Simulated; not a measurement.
# C₂H₇GaO₂: a spread of methods and bases

How do the results and run time of C₂H₇GaO₂ respond when the settings are drawn wide?

Method: the settings change from run to run; program: unnamed code, Gaussian basis.

**1. The relaxed structure**

The structure was relaxed beforehand with PBE0-D4 in a triple-zeta def2 set.

SMILES `C[O][GaH][O]C`, 12 atoms, charge 0, spin multiplicity 1.

Atoms are counted from 1 here; the program's logs count them from 0.

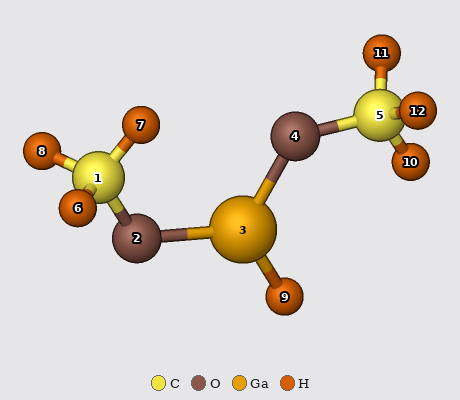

The structure; carbon yellow, oxygen brown, gallium amber, hydrogen orange; atoms are numbered from 1 in the order of the file.

**2. BHLYP/cc-pVDZ**

Set apart from the defaults: D4 dispersion.

The input, in.yaml:

```yaml
crystal:
  periodic: [false, false, false]
  atoms:
    - {symbol: C, position_ang: [-1.954156, 0.894803, 1.076992]}
    - {symbol: O, position_ang: [-0.902718, 0.262327, 1.769465]}
    - {symbol: Ga, position_ang: [0.528218, -0.391176, 0.958810]}
    - {symbol: O, position_ang: [0.495929, -0.163637, -0.807146]}
    - {symbol: C, position_ang: [1.517031, -0.595321, -1.667206]}
    - {symbol: H, position_ang: [-2.075922, 1.917733, 1.449362]}
    - {symbol: H, position_ang: [-1.788563, 0.940664, -0.004809]}
    - {symbol: H, position_ang: [-2.890228, 0.355607, 1.258424]}
    - {symbol: H, position_ang: [1.677090, -1.084765, 1.726644]}
    - {symbol: H, position_ang: [2.344781, -1.095963, -1.145846]}
    - {symbol: H, position_ang: [1.113577, -1.299310, -2.403484]}
    - {symbol: H, position_ang: [1.934950, 0.259037, -2.211217]}
basis:
  gaussian: {orbitals: cc-pVDZ}
hamiltonian: {xc: {name: BHLYP}, dispersion: d4}
output: {forces: true}
```

Started as:

```bash
$ dft run in.yaml --threads 4 --pin off --events-out ev --progress --plain --max-ram 10444MiB
```

Standard output:

```text
Functional definition: BHLYP
  name "BHLYP"
  cite "Becke, J. Chem. Phys. 98, 1372 (1993) doi:10.1063/1.464304"
  cite "Becke, Phys. Rev. A 38, 3098 (1988) doi:10.1103/PhysRevA.38.3098"
  cite "Lee, Yang & Parr, Phys. Rev. B 37, 785 (1988) doi:10.1103/PhysRevB.37.785"
  parameter a = 0.5
  exchange = (1 - a)*b88_x + a*exact_x
  correlation = lyp_c
1138 factors; integrals over basis functions are off by at most 1.3e-3 eV
mean field evaluation 1: about -58648.9407 eV, gradient 5.7e1 eV
mean field evaluation 2: about -58644.6617 eV, gradient 7.5e1 eV
mean field evaluation 4: about -58655.4140 eV, gradient 2.2e0 eV
mean field evaluation 8: about -58655.9164 eV, gradient 2.0e-1 eV
mean field evaluation 16: about -58655.9163 eV, gradient 6.4e-5 eV
mean field -58655.91630005 eV, -2155.5651656186 hartree, gradient 6.6e-5 eV, S^2 0.000000; 0 other end points of the search recorded, 0 dependent functions left out
the calculation of the forces begins
reference -58655.91648441 eV, -2155.5651723940 hartree; 33, 33 occupied and 85, 85 virtual orbitals, 1138 factors
Total energy: -58656.18588190 eV, -2155.5750725691 hartree
Atom 0 at    -1.954156     0.894803     1.076992 Å, force     0.020710    -0.020622     0.087917 eV/Å
Atom 1 at    -0.902718     0.262327     1.769465 Å, force    -0.133422     0.076765    -0.061291 eV/Å
Atom 2 at     0.528218    -0.391176     0.958810 Å, force     0.126219    -0.081096     0.130275 eV/Å
Atom 3 at     0.495929    -0.163637    -0.807146 Å, force     0.131804    -0.056614    -0.101894 eV/Å
Atom 4 at     1.517031    -0.595321    -1.667206 Å, force    -0.110124     0.057179    -0.001290 eV/Å
Atom 5 at    -2.075922     1.917733     1.449362 Å, force    -0.011623     0.024527     0.012562 eV/Å
Atom 6 at    -1.788563     0.940664    -0.004809 Å, force     0.025401    -0.010865    -0.020338 eV/Å
Atom 7 at    -2.890228     0.355607     1.258424 Å, force    -0.028383    -0.006685     0.008806 eV/Å
Atom 8 at     1.677090    -1.084765     1.726644 Å, force    -0.045967     0.027149    -0.027549 eV/Å
Atom 9 at     2.344781    -1.095963    -1.145846 Å, force     0.016046    -0.010542     0.018683 eV/Å
Atom 10 at     1.113577    -1.299310    -2.403484 Å, force    -0.003261    -0.015093    -0.024907 eV/Å
Atom 11 at     1.934950     0.259037    -2.211217 Å, force     0.012601     0.015897    -0.020973 eV/Å
Dipole moment:     0.235632    -0.105411    -0.152760 e Å
```

Run time: 2 s. Hardware: 4 threads of Arm Neoverse V2, shared host.

Largest force 0.199 eV/Å, dipole 1.44 D.

**3. B97/aug-cc-pVTZ**

Set apart from the defaults: atoms shaken by 0.08 Å.

The input, in.yaml:

```yaml
crystal:
  periodic: [false, false, false]
  atoms:
    - {symbol: C, position_ang: [-1.922644, 0.794046, 0.934999]}
    - {symbol: O, position_ang: [-0.853784, 0.312225, 1.742188]}
    - {symbol: Ga, position_ang: [0.525314, -0.350671, 1.027020]}
    - {symbol: O, position_ang: [0.471733, -0.300055, -0.706310]}
    - {symbol: C, position_ang: [1.673644, -0.489623, -1.678902]}
    - {symbol: H, position_ang: [-2.190982, 2.013311, 1.408531]}
    - {symbol: H, position_ang: [-1.718116, 0.950865, 0.095577]}
    - {symbol: H, position_ang: [-2.866140, 0.445728, 1.430643]}
    - {symbol: H, position_ang: [1.737602, -1.067847, 1.797394]}
    - {symbol: H, position_ang: [2.378828, -1.136669, -1.231083]}
    - {symbol: H, position_ang: [1.166277, -1.189263, -2.454387]}
    - {symbol: H, position_ang: [1.868875, 0.167499, -2.199113]}
basis:
  gaussian: {orbitals: aug-cc-pVTZ}
hamiltonian: {xc: {name: B97}}
output: {forces: true}
```

The command is unchanged.

Standard output:

```text
Functional definition: B97
  name "B97"
  cite "Becke, J. Chem. Phys. 107, 8554 (1997) doi:10.1063/1.475007"
  parameter cx = 0.1943
  parameter cx0 = 0.8094
  parameter cx1 = 0.5073
  parameter cx2 = 0.7481
  parameter css0 = 0.1737
  parameter css1 = 2.3487
  parameter css2 = -2.4868
  parameter cos0 = 0.9454
  parameter cos1 = 0.7471
  parameter cos2 = -4.5961
  exchange = spin_sum(e_x_unif_s*poly(b97_u_x, cx0, cx1, cx2)) + cx*exact_x
  correlation = spin_sum(e_c_pw_same_spin*poly(b97_u_same, css0, css1, css2))
      + integral(e_c_pw_opposite_spin*poly(b97_u_opposite, cos0, cos1, cos2))
1759 factors; their error is unknown
mean field evaluation 1: about -58640.3339 eV, gradient 8.7e1 eV
mean field evaluation 2: about -58601.6180 eV, gradient 1.6e2 eV
mean field evaluation 4: about -58654.8119 eV, gradient 1.1e1 eV
mean field evaluation 8: about -58655.0571 eV, gradient 2.4e-1 eV
mean field evaluation 16: about -58655.2146 eV, gradient 9.2e-3 eV
mean field -58655.21455011 eV, -2155.5393767841 hartree, gradient 1.2e-5 eV, S^2 0.000000; 0 other end points of the search recorded, 0 dependent functions left out
the calculation of the forces begins
reference -58655.21459577 eV, -2155.5393784622 hartree; 33, 33 occupied and 371, 371 virtual orbitals, 1759 factors
Total energy: -58655.21459577 eV, -2155.5393784622 hartree
Atom 0 at    -1.922644     0.794046     0.934999 Å, force    -4.134489     2.181036    16.985744 eV/Å
Atom 1 at    -0.853784     0.312225     1.742188 Å, force    -2.413098     0.909193     0.671304 eV/Å
Atom 2 at     0.525314    -0.350671     1.027020 Å, force     3.287454    -1.698421     0.568898 eV/Å
Atom 3 at     0.471733    -0.300055    -0.706310 Å, force     2.230445     0.628018    -3.377416 eV/Å
Atom 4 at     1.673644    -0.489623    -1.678902 Å, force    -8.386244   -13.977515     8.075370 eV/Å
Atom 5 at    -2.190982     2.013311     1.408531 Å, force     1.087529    -2.622415    -1.454548 eV/Å
Atom 6 at    -1.718116     0.950865     0.095577 Å, force     2.330742     1.431460   -13.125422 eV/Å
Atom 7 at    -2.866140     0.445728     1.430643 Å, force     0.551244    -0.710198    -1.786817 eV/Å
Atom 8 at     1.737602    -1.067847     1.797394 Å, force    -0.556489     0.405242    -0.216931 eV/Å
Atom 9 at     2.378828    -1.136669    -1.231083 Å, force     1.289542     0.085537     0.582247 eV/Å
Atom 10 at     1.166277    -1.189263    -2.454387 Å, force     0.744548     0.635989     1.009693 eV/Å
Atom 11 at     1.868875     0.167499    -2.199113 Å, force     3.968815    12.732074    -7.932121 eV/Å
Dipole moment:     0.249643    -0.069932    -0.242694 e Å
```

It took 21 s on 4 threads of Arm Neoverse V2, shared host; peak memory 2 GiB.

Largest force 18.191 eV/Å, dipole 1.71 D.

**4. HSE06/cc-pVTZ-DK**

Options: charge -1, multiplicity 2, D3(BJ) with three-body dispersion, high accuracy, the search for lower states set to light.

The input, in.yaml:

```yaml
crystal:
  periodic: [false, false, false]
  atoms:
    - {symbol: C, position_ang: [-1.954156, 0.894803, 1.076992]}
    - {symbol: O, position_ang: [-0.902718, 0.262327, 1.769465]}
    - {symbol: Ga, position_ang: [0.528218, -0.391176, 0.958810]}
    - {symbol: O, position_ang: [0.495929, -0.163637, -0.807146]}
    - {symbol: C, position_ang: [1.517031, -0.595321, -1.667206]}
    - {symbol: H, position_ang: [-2.075922, 1.917733, 1.449362]}
    - {symbol: H, position_ang: [-1.788563, 0.940664, -0.004809]}
    - {symbol: H, position_ang: [-2.890228, 0.355607, 1.258424]}
    - {symbol: H, position_ang: [1.677090, -1.084765, 1.726644]}
    - {symbol: H, position_ang: [2.344781, -1.095963, -1.145846]}
    - {symbol: H, position_ang: [1.113577, -1.299310, -2.403484]}
    - {symbol: H, position_ang: [1.934950, 0.259037, -2.211217]}
basis:
  gaussian: {orbitals: cc-pVTZ-DK}
total_charge: -1
magnetization: {spin_polarized: true, initial_magnetization: 1}
hamiltonian: {xc: {name: HSE06}, dispersion: d3bjatm}
accuracy: high
scf: {lower_state_search: light}
```

Launched as before.

Standard output:

```text
Functional definition: HSE06
  name "HSE06"
  cite "Heyd, Scuseria & Ernzerhof, J. Chem. Phys. 118, 8207 (2003) doi:10.1063/1.1564060"
  cite "Krukau, Vydrov, Izmaylov & Scuseria, J. Chem. Phys. 125, 224106 (2006) doi:10.1063/1.2404663"
  cite "Heyd & Scuseria, J. Chem. Phys. 120, 7274 (2004) doi:10.1063/1.1668634"
  cite "Ernzerhof & Perdew, J. Chem. Phys. 109, 3313 (1998) doi:10.1063/1.476928"
  cite "Perdew, Burke & Ernzerhof, Phys. Rev. Lett. 77, 3865 (1996) doi:10.1103/PhysRevLett.77.3865"
  parent pbe
  parameter a = 0.25
  parameter omega = 0.11/bohr
  # The whole range is PBE's own exchange, as in plane waves. The composition of these papers is wPBEh.
  exchange = pbe_x - a*pbe_x_sr(omega) + a*exact_x_sr(omega)
  correlation = pbe_c
4726 factors; integrals over basis functions are off by at most 1.4e-8 eV
127 factors; integrals over basis functions are off by at most 1.2e-9 eV
mean field evaluation 1: about -59163.4966 eV, gradient 3.4e1 eV
mean field evaluation 2: about -59158.1547 eV, gradient 5.3e1 eV
mean field evaluation 4: about -59169.0097 eV, gradient 3.5e0 eV
mean field evaluation 8: about -59169.1418 eV, gradient 2.4e-1 eV
mean field evaluation 16: about -59169.1424 eV, gradient 6.8e-4 eV
mean field evaluation 32: about -59167.1382 eV, gradient 7.5e0 eV
mean field -59169.14235845 eV, -2174.4258753880 hartree, gradient 9.0e-8 eV, S^2 0.753755; 4 other end points of the search recorded, 0 dependent functions left out
reference -59169.14236330 eV, -2174.4258755661 hartree; 34, 33 occupied and 227, 228 virtual orbitals, 4726 factors
Total energy: -59169.27462685 eV, -2174.4307361618 hartree
Relativity: scalar
```

It took 41 s on 4 threads of Arm Neoverse V2, shared host; peak memory 2.5 GiB.

⟨S²⟩ 0.754.

**5. B2GP-PLYP/def2-SVP**

Options: the search for lower states set to full.

Changes to in.yaml since step 4:

```diff
@@ -16,7 +16,5 @@
 basis:
-  gaussian: {orbitals: cc-pVTZ-DK}
-total_charge: -1
-magnetization: {spin_polarized: true, initial_magnetization: 1}
-hamiltonian: {xc: {name: HSE06}, dispersion: d3bjatm}
-accuracy: high
-scf: {lower_state_search: light}
+  gaussian: {orbitals: def2-SVP}
+hamiltonian: {xc: {name: B2GP-PLYP}}
+scf: {lower_state_search: full}
+output: {forces: true}
```

Same command.

Standard output:

```text
Functional definition: B2GP-PLYP
  name "B2GP-PLYP"
  cite "Karton, Tarnopolsky, Lamère, Schatz & Martin, J. Phys. Chem. A 112, 12868 (2008) doi:10.1021/jp801805p"
  cite "Becke, Phys. Rev. A 38, 3098 (1988) doi:10.1103/PhysRevA.38.3098"
  cite "Lee, Yang & Parr, Phys. Rev. B 37, 785 (1988) doi:10.1103/PhysRevB.37.785"
  parameter a = 0.65
  parameter c = 0.36
  exchange = (1 - a)*b88_x + a*exact_x
  correlation = (1 - c)*lyp_c + c*(mp2_os + mp2_ss)
1230 factors; integrals over basis functions are off by at most 1.3e-3 eV
mean field evaluation 1: about -58612.5232 eV, gradient 5.2e1 eV
mean field evaluation 2: about -58612.5278 eV, gradient 5.2e1 eV
mean field evaluation 4: about -58617.9099 eV, gradient 4.3e0 eV
mean field evaluation 8: about -58617.9478 eV, gradient 2.0e-1 eV
mean field evaluation 16: about -58617.9479 eV, gradient 6.7e-5 eV
mean field -58617.94787035 eV, -2154.1698515632 hartree, gradient 1.8e-6 eV, S^2 0.000000; 0 other end points of the search recorded, 0 dependent functions left out
13 core orbitals not correlated: weight in the atoms' cores, before any rotation towards them, 1.000 or more for the frozen orbitals, at most 0.000 for the correlated occupied ones
reference -58617.94799778 eV, -2154.1698562463 hartree; 20, 20 occupied and 90, 90 virtual orbitals, 1230 factors
second order -27.46377330 eV of doubles, -0.00000000 eV of singles
the calculation of the forces begins
Total energy: -58627.83495617 eV, -2154.5331952654 hartree
Atom 0 at    -1.954156     0.894803     1.076992 Å, force     0.064304    -0.051605     0.156706 eV/Å
Atom 1 at    -0.902718     0.262327     1.769465 Å, force     0.035848    -0.016495    -0.021901 eV/Å
Atom 2 at     0.528218    -0.391176     0.958810 Å, force     0.059889    -0.045253     0.121276 eV/Å
Atom 3 at     0.495929    -0.163637    -0.807146 Å, force     0.028754    -0.020072     0.043248 eV/Å
Atom 4 at     1.517031    -0.595321    -1.667206 Å, force    -0.161725     0.080218     0.032141 eV/Å
Atom 5 at    -2.075922     1.917733     1.449362 Å, force    -0.058585     0.170551     0.039849 eV/Å
Atom 6 at    -1.788563     0.940664    -0.004809 Å, force     0.024922     0.007874    -0.171907 eV/Å
Atom 7 at    -2.890228     0.355607     1.258424 Å, force    -0.176487    -0.054790     0.012369 eV/Å
Atom 8 at     1.677090    -1.084765     1.726644 Å, force    -0.025276     0.014096    -0.009232 eV/Å
Atom 9 at     2.344781    -1.095963    -1.145846 Å, force     0.136772    -0.079542     0.062381 eV/Å
Atom 10 at     1.113577    -1.299310    -2.403484 Å, force    -0.023246    -0.114961    -0.146408 eV/Å
Atom 11 at     1.934950     0.259037    -2.211217 Å, force     0.094831     0.109979    -0.118523 eV/Å
Dipole moment:     0.212854    -0.090338    -0.179048 e Å
```

Run time: 5 s. Hardware: 4 threads of Arm Neoverse V2, shared host.

Largest force 0.188 eV/Å, dipole 1.40 D.

**6. B2GP-PLYP/aug-cc-pVDZ**

This run has coordinates scaled by 1.25.

The input, in.yaml:

```yaml
crystal:
  periodic: [false, false, false]
  atoms:
    - {symbol: C, position_ang: [-2.442695, 1.118503, 1.346240]}
    - {symbol: O, position_ang: [-1.128397, 0.327909, 2.211832]}
    - {symbol: Ga, position_ang: [0.660273, -0.488970, 1.198513]}
    - {symbol: O, position_ang: [0.619912, -0.204546, -1.008932]}
    - {symbol: C, position_ang: [1.896289, -0.744151, -2.084007]}
    - {symbol: H, position_ang: [-2.594902, 2.397167, 1.811702]}
    - {symbol: H, position_ang: [-2.235704, 1.175830, -0.006011]}
    - {symbol: H, position_ang: [-3.612785, 0.444509, 1.573030]}
    - {symbol: H, position_ang: [2.096362, -1.355957, 2.158305]}
    - {symbol: H, position_ang: [2.930976, -1.369953, -1.432307]}
    - {symbol: H, position_ang: [1.391971, -1.624137, -3.004355]}
    - {symbol: H, position_ang: [2.418688, 0.323797, -2.764022]}
basis:
  gaussian: {orbitals: aug-cc-pVDZ}
hamiltonian: {xc: {name: B2GP-PLYP}}
```

Launched as before.

Standard output:

```text
Functional definition: B2GP-PLYP
  name "B2GP-PLYP"
  cite "Karton, Tarnopolsky, Lamère, Schatz & Martin, J. Phys. Chem. A 112, 12868 (2008) doi:10.1021/jp801805p"
  cite "Becke, Phys. Rev. A 38, 3098 (1988) doi:10.1103/PhysRevA.38.3098"
  cite "Lee, Yang & Parr, Phys. Rev. B 37, 785 (1988) doi:10.1103/PhysRevB.37.785"
  parameter a = 0.65
  parameter c = 0.36
  exchange = (1 - a)*b88_x + a*exact_x
  correlation = (1 - c)*lyp_c + c*(mp2_os + mp2_ss)
1918 factors; integrals over basis functions are off by at most 1.2e-3 eV
mean field evaluation 1: about -58607.4096 eV, gradient 6.7e1 eV
mean field evaluation 2: about -58607.4336 eV, gradient 6.7e1 eV
mean field evaluation 4: about -58617.7479 eV, gradient 7.1e0 eV
mean field evaluation 8: about -58617.9459 eV, gradient 9.9e-1 eV
mean field evaluation 16: about -58617.9516 eV, gradient 2.7e-3 eV
mean field -58617.95163286 eV, -2154.1699898330 hartree, gradient 7.0e-6 eV, S^2 0.000000; 0 other end points of the search recorded, 0 dependent functions left out
13 core orbitals not correlated: weight in the atoms' cores, before any rotation towards them, 1.000 or more for the frozen orbitals, at most 0.000 for the correlated occupied ones
reference -58617.95182750 eV, -2154.1699969859 hartree; 20, 20 occupied and 158, 158 virtual orbitals, 1918 factors
second order -29.17877535 eV of doubles, -0.00000000 eV of singles
Total energy: -58628.45618663 eV, -2154.5560250637 hartree
```

Wall time 8 s (4 threads of Arm Neoverse V2, shared host); peak memory 0.62 GiB.

**7. rPW86-PBE/x2c-TZVPPall**

Set apart from the defaults: charge +1, multiplicity 2.

The input, in.yaml:

```yaml
crystal:
  periodic: [false, false, false]
  atoms:
    - {symbol: C, position_ang: [-1.954156, 0.894803, 1.076992]}
    - {symbol: O, position_ang: [-0.902718, 0.262327, 1.769465]}
    - {symbol: Ga, position_ang: [0.528218, -0.391176, 0.958810]}
    - {symbol: O, position_ang: [0.495929, -0.163637, -0.807146]}
    - {symbol: C, position_ang: [1.517031, -0.595321, -1.667206]}
    - {symbol: H, position_ang: [-2.075922, 1.917733, 1.449362]}
    - {symbol: H, position_ang: [-1.788563, 0.940664, -0.004809]}
    - {symbol: H, position_ang: [-2.890228, 0.355607, 1.258424]}
    - {symbol: H, position_ang: [1.677090, -1.084765, 1.726644]}
    - {symbol: H, position_ang: [2.344781, -1.095963, -1.145846]}
    - {symbol: H, position_ang: [1.113577, -1.299310, -2.403484]}
    - {symbol: H, position_ang: [1.934950, 0.259037, -2.211217]}
basis:
  gaussian: {orbitals: x2c-TZVPPall}
total_charge: 1
magnetization: {spin_polarized: true, initial_magnetization: 1}
hamiltonian: {xc: {name: rPW86-PBE}}
```

Same command.

Standard output:

```text
Functional definition: rPW86-PBE
  name "rPW86-PBE"
  cite "Murray, Lee & Langreth, J. Chem. Theory Comput. 5, 2754 (2009) doi:10.1021/ct900365q"
  cite "Perdew, Burke & Ernzerhof, Phys. Rev. Lett. 77, 3865 (1996) doi:10.1103/PhysRevLett.77.3865"
  parent pbe
  exchange = rpw86_x
  correlation = pbe_c
1437 factors; their error is unknown
mean field evaluation 1: about -59171.3454 eV, gradient 1.0e2 eV
mean field evaluation 2: about -58776.7758 eV, gradient 2.5e2 eV
mean field evaluation 4: about -59196.9689 eV, gradient 6.1e1 eV
mean field evaluation 8: about -59212.0921 eV, gradient 2.9e0 eV
mean field evaluation 16: about -59212.1191 eV, gradient 3.8e-1 eV
mean field evaluation 32: about -59212.1195 eV, gradient 7.9e-4 eV
mean field evaluation 64: about -59211.6467 eV, gradient 2.3e0 eV
mean field -59212.11946679 eV, -2176.0052549886 hartree, gradient 7.2e-6 eV, S^2 0.755349; 7 other end points of the search recorded, 0 dependent functions left out
reference -59212.11959062 eV, -2176.0052595390 hartree; 33, 32 occupied and 237, 238 virtual orbitals, 1437 factors
Total energy: -59212.11959062 eV, -2176.0052595390 hartree
Relativity: scalar
```

It took 25 s on 4 threads of Arm Neoverse V2, shared host; peak memory 0.96 GiB.

⟨S²⟩ 0.755.

**8. PBE/def2-mTZVP**

Set apart from the defaults: multiplicity 3, density fitting with def2-universal-jkfit, D4 dispersion.

Changes to in.yaml since step 7:

```diff
@@ -16,5 +16,4 @@
 basis:
-  gaussian: {orbitals: x2c-TZVPPall}
-total_charge: 1
-magnetization: {spin_polarized: true, initial_magnetization: 1}
-hamiltonian: {xc: {name: rPW86-PBE}}
+  gaussian: {orbitals: def2-mTZVP, fitting: {mean_field: def2-universal-jkfit}}
+magnetization: {spin_polarized: true, initial_magnetization: 2}
+hamiltonian: {xc: {name: PBE}, dispersion: d4}
```

Same command.

Standard output:

```text
Functional definition: PBE
  name "PBE"
  cite "Perdew, Burke & Ernzerhof, Phys. Rev. Lett. 77, 3865 (1996) doi:10.1103/PhysRevLett.77.3865"
  parent pbe
  parameter kappa = 0.804
  parameter beta = 0.06672455060314922
  exchange = pbe_x(kappa = kappa, mu = beta*pi^2/3)
  correlation = pbe_c(beta = beta)
696 factors; integrals over basis functions are off by at most 8.8e-1 eV
mean field evaluation 1: about -58617.9745 eV, gradient 7.6e1 eV
mean field evaluation 2: about -58393.0181 eV, gradient 2.1e2 eV
mean field evaluation 4: about -58625.5934 eV, gradient 5.8e1 eV
mean field evaluation 8: about -58641.2527 eV, gradient 1.4e1 eV
mean field evaluation 16: about -58642.6407 eV, gradient 9.9e-4 eV
mean field evaluation 32: about -58638.0140 eV, gradient 1.6e1 eV
mean field evaluation 64: about -58642.1339 eV, gradient 6.4e-1 eV
mean field -58642.64071590 eV, -2155.0772969000 hartree, gradient 1.7e-5 eV, S^2 2.005107; 8 other end points of the search recorded, 0 dependent functions left out
reference -58642.64076700 eV, -2155.0772987776 hartree; 34, 32 occupied and 109, 111 virtual orbitals, 696 factors
Total energy: -58642.85816311 eV, -2155.0852879373 hartree
```

It took 9.5 s on 4 threads of Arm Neoverse V2, shared host.

⟨S²⟩ 2.005.

[end of part 1 of 2]
